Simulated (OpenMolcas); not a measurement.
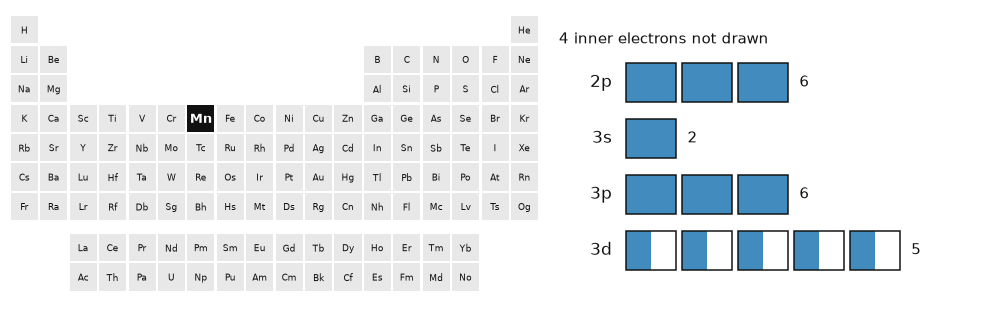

Left, the place of manganese in the periodic table; right, the outer shells of the leading configuration of the lowest level: a box for each of the 2l + 1 orbitals, shaded by the share of the shell that is filled, with the electron count at the right.

## Mn²⁺: multiconfigurational calculation (part 1 of 2)

- system: Mn²⁺, among 6 point charges of −1 e at 1.68 Å, trigonal antiprism (D3d), axial distortion 0.92, whose field is part of the energies.
- method: state-averaged CASSCF, active space 5 electrons in the shell 3d, basis ANO-RCC-VDZP, DKH2 scalar Hamiltonian, spin-orbit coupling by RASSI with atomic mean-field integrals (OpenMolcas)

## Input file
```
&GATEWAY
Coord
1

Mn 0.0 0.0 0.0
Basis=ANO-RCC-VDZP
Group=XYZ
NoMove
AngMom=0.0 0.0 0.0
AMFI
XField
3 Angstrom 0
0.000000 1.293654 1.071849 -1.000000
1.120337 -0.646827 1.071849 -1.000000
1.120337 0.646827 -1.071849 -1.000000
&SEWARD
&RASSCF
FileOrb=start.orb
Symmetry=1
Spin=6
nActEl=5 0 0
Inactive=3 6
Ras2=5 0
CIRoot=1 1 1
SDav=1
CIMx=300
Iter=120 100
PrWF=0.3
OrbListing=Nothing
MaxOrb=0
>>> COPY $Project.JobIph JOB001
&RASSCF
FileOrb=start.orb
Symmetry=1
Spin=4
nActEl=5 0 0
Inactive=3 6
Ras2=5 0
CIRoot=24 24 1
SDav=24
CIMx=300
Iter=120 100
PrWF=0.3
OrbListing=Nothing
MaxOrb=0
>>> COPY $Project.JobIph JOB002
&RASSCF
FileOrb=start.orb
Symmetry=1
Spin=2
nActEl=5 0 0
Inactive=3 6
Ras2=5 0
CIRoot=75 75 1
SDav=75
CIMx=300
Iter=120 100
PrWF=0.3
OrbListing=Nothing
MaxOrb=0
>>> COPY $Project.JobIph JOB003
&RASSI
NrOfJobIphs=3 1 24 75
1
1 2 3 4 5 6 7 8 9 10 11 12 13 14 15 16 17 18 19 20 21 22 23 24
1 2 3 4 5 6 7 8 9 10 11 12 13 14 15 16 17 18 19 20 21 22 23 24 25 26 27
28 29 30 31 32 33 34 35 36 37 38 39 40 41 42 43 44 45 46 47 48 49 50 51
52 53 54 55 56 57 58 59 60 61 62 63 64 65 66 67 68 69 70 71 72 73 74 75
IphNames
JOB001
JOB002
JOB003
EJob
SpinOrbit
DIPRint=1.0
SOCoupling=1000.0
Subsets=2
Property=9
'ANGMOM' 1 'ANGMOM' 2 'ANGMOM' 3 'MLTPL  1' 1 'MLTPL  1' 2 'MLTPL  1' 3
'AMFI' 1 'AMFI' 2 'AMFI' 3
SOProperty=3
'ANGMOM' 1 'ANGMOM' 2 'ANGMOM' 3
```

The file start.orb holds starting orbitals from an earlier step. A driver script formed the levels outside the program, from RASSI's spin-orbit matrix and the active-space energies, averaged over the components of each term or state.

Hardware: 1 thread of Arm Neoverse V1, 24 GiB of memory available, shared host.

Command:
```bash
OMP_NUM_THREADS=1 MOLCAS_MEM=1689 MOLCAS_PROJECT=a pymolcas a.inp > a.log  # once for each step of the input, in one work folder
```

## Log (extracts)
```
--- SEWARD ---
Basis set label: MN.ANO-RCC...5S4P2D1F.

      Electronic valence basis set:
      ------------------
      Associated Effective Charge  25.000000 au
      Associated Actual Charge     25.000000 au
      Nuclear Model: Point charge

      Shell  nPrim  nBasis  Cartesian Spherical Contaminant
         s      21       5        X
         p      15       4        X
         d      10       2                 X
         f       6       1                 X
                  Relativistic Douglas-Kroll-Hess integrals:
                    - DKH order of Hamiltonian: 2
                    - DKH order of Properties : 0
                  Atomic mean-field integrals
--- RASSCF ---
Wave function specifications:
      -----------------------------

      Number of closed shell electrons          18
      Number of electrons in active shells       5
      Max number of holes in RAS1 space          0
      Max nr of electrons in RAS3 space          0
      Number of inactive orbitals                9
      Number of active orbitals                  5
      Number of secondary orbitals              20
      Spin quantum number                      2.5
      State symmetry                             1
Orbital specifications:
      -----------------------

      Symmetry species                           1   2
                                                ag  au
      Frozen orbitals                            0   0
      Inactive orbitals                          3   6
      Active orbitals                            5   0
      RAS1 orbitals                              0   0
      RAS2 orbitals                              5   0
      RAS3 orbitals                              0   0
      Secondary orbitals                         7  13
      Deleted orbitals                           0   0
      Number of basis functions                 15  19
      Number of CSFs                             1
      Number of root(s) required                 1
      Iter CI   SX   CI       RASSCF       Energy    max ROT     max BLB   max BLB  Level Ln srch  Step   QN
          iter iter root      energy       change     param      element    value   shift minimum  type update
 Nr of preliminary CI iterations:   1
      Total energies have been shifted. Add                -1000.00 au
        1   1    7    1  -160.37577891    0.00E+00  -6.27E-02    5  12 1  1.01E-01*  0.37   0.00    SX    NO
        2   1    7    1  -160.39373287   -1.80E-02*  2.36E-02    4  10 2  8.64E-02*  0.48   0.00    SX    NO
        3   1    7    1  -160.39745983   -3.73E-03*  1.16E-02    6  12 2 -2.89E-02*  0.43   0.00    SX    NO
        4   1    7    1  -160.39823418   -7.74E-04*  9.69E-03    4  10 2  1.53E-02*  0.45   0.00    SX    NO
        5   1    7    1  -160.39842749   -1.93E-04* -4.83E-03    6  12 2 -7.05E-03*  0.44   0.80    QN   YES
        6   1    6    1  -160.39848425   -5.68E-05* -2.78E-03    6   9 1  1.72E-03*  0.44   1.58    LS   YES
        7   1    6    1  -160.39849307   -8.82E-06*  4.19E-03    4  10 2  1.60E-03*  0.44   1.01    QN   YES
        8   1    6    1  -160.39850190   -8.84E-06*  1.98E-03    6   9 1  4.51E-04*  0.44   1.47    LS   YES
        9   1    6    1  -160.39850292   -1.02E-06*  3.05E-04    7  11 1  2.35E-04*  0.44   1.00    QN   YES
       10   1    5    1  -160.39850324   -3.20E-07*  2.21E-04    7  11 1  1.01E-04*  0.44   1.72    LS   YES
       11   1    5    1  -160.39850331   -6.86E-08* -3.22E-05    4  10 2  4.04E-05   0.44   1.00    QN   YES
       12   1    5    1  -160.39850332   -2.43E-09  -2.72E-05    6  12 2  1.14E-05   0.44   1.60    QN   YES
      Convergence after 12 iterations
       13   1    5    1  -160.39850332   -4.68E-10  -2.72E-05    4  10 2 -2.42E-06   0.44   1.60    QN   YES
      Natural orbitals and occupation numbers for root  1
      sym 1:   1.000000   1.000000   1.000000   1.000000   1.000000
::    RASSCF root number  1 Total energy:  -1160.39850332
--- RASSCF ---
Wave function specifications:
      -----------------------------

      Number of closed shell electrons          18
      Number of electrons in active shells       5
      Max number of holes in RAS1 space          0
      Max nr of electrons in RAS3 space          0
      Number of inactive orbitals                9
      Number of active orbitals                  5
      Number of secondary orbitals              20
      Spin quantum number                      1.5
      State symmetry                             1
Orbital specifications:
      -----------------------

      Symmetry species                           1   2
                                                ag  au
      Frozen orbitals                            0   0
      Inactive orbitals                          3   6
      Active orbitals                            5   0
      RAS1 orbitals                              0   0
      RAS2 orbitals                              5   0
      RAS3 orbitals                              0   0
      Secondary orbitals                         7  13
      Deleted orbitals                           0   0
      Number of basis functions                 15  19
      Number of CSFs                            24
      Number of root(s) required                24
      Iter CI   SX   CI       RASSCF       Energy    max ROT     max BLB   max BLB  Level Ln srch  Step   QN
          iter iter root      energy       change     param      element    value   shift minimum  type update
 Nr of preliminary CI iterations:   1
      Total energies have been shifted. Add                -1000.00 au
        1   1    6    0  -160.21546127    0.00E+00   1.53E-02    7  14 1 -2.42E-02*  0.43   0.00    SX    NO
        2   1    7    0  -160.21690517   -1.44E-03*  4.76E-03    4  10 2 -2.48E-02*  0.41   0.00    SX    NO
        3   1    7    0  -160.21713431   -2.29E-04* -5.97E-03    6  12 2  5.33E-03*  0.42   0.00    SX    NO
        4   1    7    0  -160.21719036   -5.60E-05*  3.08E-03    4  10 2 -4.76E-03*  0.41   0.00    SX    NO
        5   1    6    0  -160.21720879   -1.84E-05* -3.25E-03    6  12 2  1.66E-03*  0.41   0.87    QN   YES
        6   1    6    0  -160.21721735   -8.56E-06* -4.61E-03    6   9 1  7.33E-04*  0.41   2.43    LS   YES
        7   1    6    0  -160.21722193   -4.58E-06*  1.96E-03    6  12 2 -6.58E-04*  0.41   1.01    QN   YES
        8   1    6    0  -160.21722343   -1.50E-06* -5.62E-04    7  14 1  1.71E-04*  0.41   1.29    QN   YES
        9   1    5    0  -160.21722354   -1.12E-07*  1.51E-05    4  10 2  4.94E-05   0.41   1.07    QN   YES
       10   1    5    0  -160.21722354   -2.49E-09  -1.70E-05    4  10 2  1.08E-05   0.41   1.25    QN   YES
      Convergence after 10 iterations
       11   1    5    0  -160.21722354   -1.98E-10  -1.70E-05    6  10 1 -2.39E-06   0.41   1.25    QN   YES
      Natural orbitals and occupation numbers for root  1
      sym 1:   1.445005   0.554996   1.000000   0.554957   1.445042
      Natural orbitals and occupation numbers for root  2
      sym 1:   1.259590   0.742353   1.006852   0.338767   1.652438
      Natural orbitals and occupation numbers for root  3
      sym 1:   1.246970   0.328596   1.650810   0.753030   1.020594
::    RASSCF root number  1 Total energy:  -1160.27490345
::    RASSCF root number  2 Total energy:  -1160.27483274
::    RASSCF root number  3 Total energy:  -1160.27483274
::    RASSCF root number  4 Total energy:  -1160.26402504
::    RASSCF root number  5 Total energy:  -1160.25952503
::    RASSCF root number  6 Total energy:  -1160.25952503
::    RASSCF root number  7 Total energy:  -1160.25644830
::    RASSCF root number  8 Total energy:  -1160.25644830
::    RASSCF root number  9 Total energy:  -1160.25534289
::    RASSCF root number 10 Total energy:  -1160.23132001
::    RASSCF root number 11 Total energy:  -1160.23132001
::    RASSCF root number 12 Total energy:  -1160.22702042
::    RASSCF root number 13 Total energy:  -1160.22239093
::    RASSCF root number 14 Total energy:  -1160.22239092
::    RASSCF root number 15 Total energy:  -1160.22046111
::    RASSCF root number 16 Total energy:  -1160.21098951
::    RASSCF root number 17 Total energy:  -1160.21098950
::    RASSCF root number 18 Total energy:  -1160.16204953
::    RASSCF root number 19 Total energy:  -1160.16204952
::    RASSCF root number 20 Total energy:  -1160.15525872
::    RASSCF root number 21 Total energy:  -1160.14937294
::    RASSCF root number 22 Total energy:  -1160.14449514
::    RASSCF root number 23 Total energy:  -1160.14449513
::    RASSCF root number 24 Total energy:  -1160.14287807
--- RASSCF ---
Wave function specifications:
      -----------------------------

      Number of closed shell electrons          18
      Number of electrons in active shells       5
      Max number of holes in RAS1 space          0
      Max nr of electrons in RAS3 space          0
      Number of inactive orbitals                9
      Number of active orbitals                  5
      Number of secondary orbitals              20
      Spin quantum number                      0.5
      State symmetry                             1
Orbital specifications:
      -----------------------

      Symmetry species                           1   2
                                                ag  au
      Frozen orbitals                            0   0
      Inactive orbitals                          3   6
      Active orbitals                            5   0
      RAS1 orbitals                              0   0
      RAS2 orbitals                              5   0
      RAS3 orbitals                              0   0
      Secondary orbitals                         7  13
      Deleted orbitals                           0   0
      Number of basis functions                 15  19
      Number of CSFs                            75
      Number of root(s) required                75
      Iter CI   SX   CI       RASSCF       Energy    max ROT     max BLB   max BLB  Level Ln srch  Step   QN
          iter iter root      energy       change     param      element    value   shift minimum  type update
 Nr of preliminary CI iterations:   1
      Total energies have been shifted. Add                -1000.00 au
        1   1    8    0  -160.10954688    0.00E+00  -1.07E-02    7  14 1 -1.42E-02*  0.41   0.00    SX    NO
        2   1    7    0  -160.11008128   -5.34E-04*  4.39E-03    4  10 2 -1.55E-02*  0.39   0.00    SX    NO
        3   1    8    0  -160.11018827   -1.07E-04* -5.74E-03    6  12 2  3.76E-03*  0.39   0.00    SX    NO
        4   1    7    0  -160.11022562   -3.73E-05*  3.34E-03    4  10 2 -3.40E-03*  0.39   0.00    SX    NO
        5   1    7    0  -160.11024329   -1.77E-05*  5.52E-03    6  12 2  1.22E-03*  0.39   1.13    QN   YES
        6   1    6    0  -160.11025778   -1.45E-05*  8.11E-03    6  12 2  1.28E-03*  0.39   2.50    LS   YES
        7   1    6    0  -160.11026713   -9.35E-06* -1.27E-03    4  10 2  1.35E-03*  0.39   1.15    QN   YES
        8   1    5    0  -160.11026808   -9.52E-07*  6.42E-05    5  11 2  1.95E-04*  0.39   1.12    QN   YES
        9   1    5    0  -160.11026811   -3.69E-08* -4.14E-05    7  14 1  2.18E-05   0.39   1.21    QN   YES
       10   1    5    0  -160.11026812   -2.74E-09   2.12E-05    6  12 2 -1.11E-05   0.39   1.21    QN   YES
      Convergence after 10 iterations
       11   1    5    0  -160.11026812   -3.48E-10   2.12E-05    6  12 2 -4.04E-06   0.39   1.21    QN   YES
      Natural orbitals and occupation numbers for root  1
      sym 1:   1.855754   1.013668   1.841089   0.166695   0.122794
      Natural orbitals and occupation numbers for root  2
      sym 1:   0.158057   1.857803   1.014287   0.130975   1.838878
      Natural orbitals and occupation numbers for root  3
      sym 1:   0.999544   1.852004   1.852004   0.148224   0.148224
::    RASSCF root number  1 Total energy:  -1160.22369710
::    RASSCF root number  2 Total energy:  -1160.22369710
::    RASSCF root number  3 Total energy:  -1160.22258744
::    RASSCF root number  4 Total energy:  -1160.21239748
::    RASSCF root number  5 Total energy:  -1160.20851835
::    RASSCF root number  6 Total energy:  -1160.20851835
::    RASSCF root number  7 Total energy:  -1160.20776886
::    RASSCF root number  8 Total energy:  -1160.20771037
::    RASSCF root number  9 Total energy:  -1160.20542407
::    RASSCF root number 10 Total energy:  -1160.20542407
::    RASSCF root number 11 Total energy:  -1160.20135603
::    RASSCF root number 12 Total energy:  -1160.20135603
::    RASSCF root number 13 Total energy:  -1160.19498824
::    RASSCF root number 14 Total energy:  -1160.18351175
::    RASSCF root number 15 Total energy:  -1160.18351175
::    RASSCF root number 16 Total energy:  -1160.18224443
::    RASSCF root number 17 Total energy:  -1160.18116184
::    RASSCF root number 18 Total energy:  -1160.18116184
::    RASSCF root number 19 Total energy:  -1160.17260839
::    RASSCF root number 20 Total energy:  -1160.17260838
::    RASSCF root number 21 Total energy:  -1160.16991565
::    RASSCF root number 22 Total energy:  -1160.16082387
::    RASSCF root number 23 Total energy:  -1160.16082387
::    RASSCF root number 24 Total energy:  -1160.15898792
::    RASSCF root number 25 Total energy:  -1160.15752799
::    RASSCF root number 26 Total energy:  -1160.15494197
::    RASSCF root number 27 Total energy:  -1160.15494196
::    RASSCF root number 28 Total energy:  -1160.15432990
::    RASSCF root number 29 Total energy:  -1160.14703686
::    RASSCF root number 30 Total energy:  -1160.14703686
```

(Continued in part 2.) Outcome of the run: converged.

Time and hardware: the OpenMolcas run behind this took 26 s of wall time on one thread of Arm Neoverse V1. The machine was shared with other jobs.
